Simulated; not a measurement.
## HBr: geometry relaxation

HBr, computed with RKS PBE0-D4/def2-TZVP.

Figures and captions count atoms from 1; the log counts them from 0 in places.

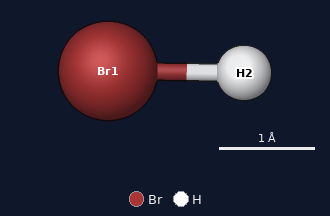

**Figure 1.** The structure as given in the input (ball-and-stick view, seen at a tilt; atoms are numbered from 1 in the order of the input). Bond lengths as drawn: Br–H 1.43 Å.

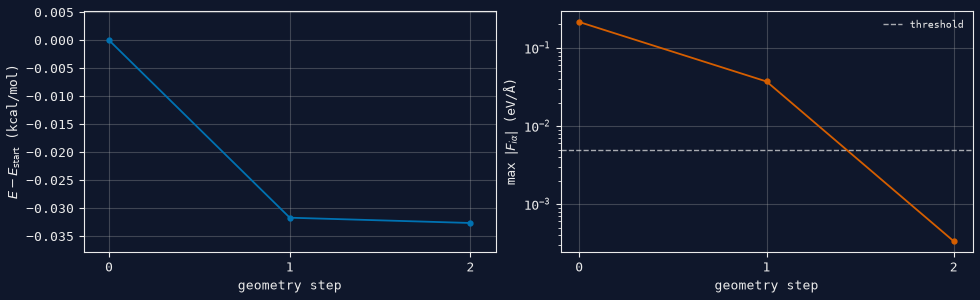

**Figure 2.** Progress of the relaxation, step by step (the first geometry is step 0 here and step 1 in the log). The largest moves after the best rigid fit, 0.005 Å, are those of Br1 and H2. By element the largest moves are H 0.005 Å, Br 0.005 Å. Among the contacts that change: Br1–H2 1.431 → 1.421 Å. Over 2 geometry steps the energy falls by 0.03 kcal/mol. The largest force component goes from 0.21 to 0.00033 eV/Å. (Atoms are counted from 1 in the order of the input.)

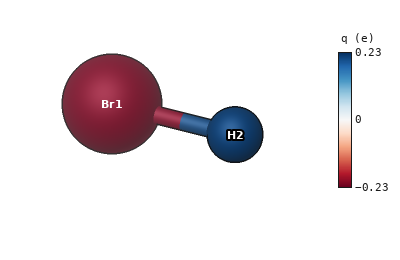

**Figure 3.** Mulliken charges, as the colour of each atom (ball-and-stick view, seen at a tilt; atoms are numbered from 1 in the order of the input; Mulliken charges depend strongly on the basis). By element: Br −0.22 and H +0.22 e.

The input that produced these results follows, with the program's output.

## Input
```yaml
crystal:
  periodic: [false, false, false]
  atoms:
    - {symbol: Br, position_ang: [3.366546, 0.114107, -0.355707]}
    - {symbol: H, position_ang: [2.214485, -0.729216, -0.453238]}
basis:
  gaussian: {orbitals: def2-TZVP}
hamiltonian: {xc: pbe0, dispersion: d4}
relax: {f_tol: 0.005, max_steps: 200}
```

Run as:
```bash
dft run in.yaml --threads 8 --pin off --events-out ev --progress --plain --max-ram 19148MiB
```

## What the program printed
```
Functional definition: PBE0
  name "PBE0"
  cite "Adamo & Barone, J. Chem. Phys. 110, 6158 (1999) doi:10.1063/1.478522"
  cite "Perdew, Burke & Ernzerhof, Phys. Rev. Lett. 77, 3865 (1996) doi:10.1103/PhysRevLett.77.3865"
  parent pbe
  parameter a = 0.25
  parameter kappa = 0.804
  parameter beta = 0.06672455060314922
  exchange = (1 - a)*pbe_x(kappa = kappa, mu = beta*pi^2/3) + a*exact_x
  correlation = pbe_c(beta = beta)
457 factors; their error is unknown
mean field evaluation 1: about -70054.0278 eV, gradient 6.5e0 eV
mean field evaluation 2: about -70054.0930 eV, gradient 3.6e0 eV
mean field evaluation 4: about -70054.1309 eV, gradient 6.9e-2 eV
mean field evaluation 8: about -70054.5714 eV, gradient 5.1e-3 eV
mean field -70054.57136305 eV, -2574.4580128982 hartree, gradient 2.2e-5 eV, S^2 0.000000; 0 other end points of the search recorded, 0 dependent functions left out
the calculation of the forces begins
reference -70054.57138034 eV, -2574.4580135335 hartree; 18, 18 occupied and 36, 36 virtual orbitals, 457 factors
relax step   1: F+E_penalty+E_count = -70054.57688586 eV  Δ(F+E_penalty+E_count) = +0.000e0 eV  max|allowed force component| = 2.148e-1 eV/Å  Δτ_max = 0.0000 Å  (23 SCF iters, accepted)
these checks for a lower state are left out or cut short: starts, cluster_reference, orbital_swaps, neighbouring_geometries, increment
457 factors; their error is unknown
mean field evaluation 16: about -70054.1322 eV, gradient 3.5e-4 eV
mean field -70054.57274036 eV, -2574.4580635133 hartree, gradient 9.2e-6 eV, S^2 0.000000; 0 other end points of the search recorded, 0 dependent functions left out
the calculation of the forces begins
reference -70054.57275764 eV, -2574.4580641482 hartree; 18, 18 occupied and 36, 36 virtual orbitals, 457 factors
relax step   2: F+E_penalty+E_count = -70054.57826027 eV  Δ(F+E_penalty+E_count) = -1.374e-3 eV  max|allowed force component| = 3.719e-2 eV/Å  Δτ_max = 0.0044 Å  (28 SCF iters, accepted)
these checks for a lower state are left out or cut short: starts, cluster_reference, orbital_swaps, neighbouring_geometries, increment
457 factors; their error is unknown
mean field -70054.57278216 eV, -2574.4580650495 hartree, gradient 9.1e-6 eV, S^2 0.000000; 0 other end points of the search recorded, 0 dependent functions left out
the calculation of the forces begins
reference -70054.57279944 eV, -2574.4580656844 hartree; 18, 18 occupied and 36, 36 virtual orbitals, 457 factors
relax step   3: F+E_penalty+E_count = -70054.57830148 eV  Δ(F+E_penalty+E_count) = -4.121e-5 eV  max|allowed force component| = 3.336e-4 eV/Å  Δτ_max = 0.0009 Å  (29 SCF iters, accepted)
457 factors; their error is unknown
mean field evaluation 32: about -70054.1322 eV, gradient 1.2e-4 eV
mean field -70054.57278216 eV, -2574.4580650495 hartree, gradient 9.1e-6 eV, S^2 0.000000; 1 other end points of the search recorded, 0 dependent functions left out
the calculation of the forces begins
reference -70054.57279944 eV, -2574.4580656844 hartree; 18, 18 occupied and 36, 36 virtual orbitals, 457 factors
Total energy: -70054.57831875 eV, -2574.4582685155 hartree
Atom 0 at     3.362306     0.111003    -0.356066 Å, force     0.000334     0.000244     0.000028 eV/Å
Atom 1 at     2.218725    -0.726112    -0.452879 Å, force    -0.000334    -0.000244    -0.000028 eV/Å
Dipole moment:    -0.159669    -0.116880    -0.013517 e Å
```

## Trajectory as extended XYZ (Å, eV, eV/Å), 3 frames, from step=1 to step=3
```
2
Properties=species:S:1:pos:R:3:forces:R:3 step=1 energy=-70054.57689
Br    3.3665    0.1141   -0.3557   -0.2148  -0.1572  -0.0182
H     2.2145   -0.7292   -0.4532    0.2148   0.1572   0.0182
2
Properties=species:S:1:pos:R:3:forces:R:3 step=2 energy=-70054.57826
Br    3.3630    0.1115   -0.3560   -0.0372  -0.0272  -0.0031
H     2.2180   -0.7266   -0.4529    0.0372   0.0272   0.0031
2
Properties=species:S:1:pos:R:3:forces:R:3 step=3 energy=-70054.57830
Br    3.3623    0.1110   -0.3561    0.0003   0.0002   0.0000
H     2.2187   -0.7261   -0.4529   -0.0003  -0.0002   0.0000
```

## Results in brief

- outcome: converged
- total energy: −70054.5783 eV
- mean-field energy: −70054.5728 eV
- dispersion energy: −0.0055 eV
- SCF solution under orbital rotations: stable
- largest force (length of the vector) at the end: under 0.001 eV/Å
- dipole moment: 0.95 D
- hardware: 8 threads of Oxide Virtual Turin-like, 27 GiB of memory available, shared host
- wall time: 1.3 s (CPU time 4 s)
- peak memory: 0.47 GiB
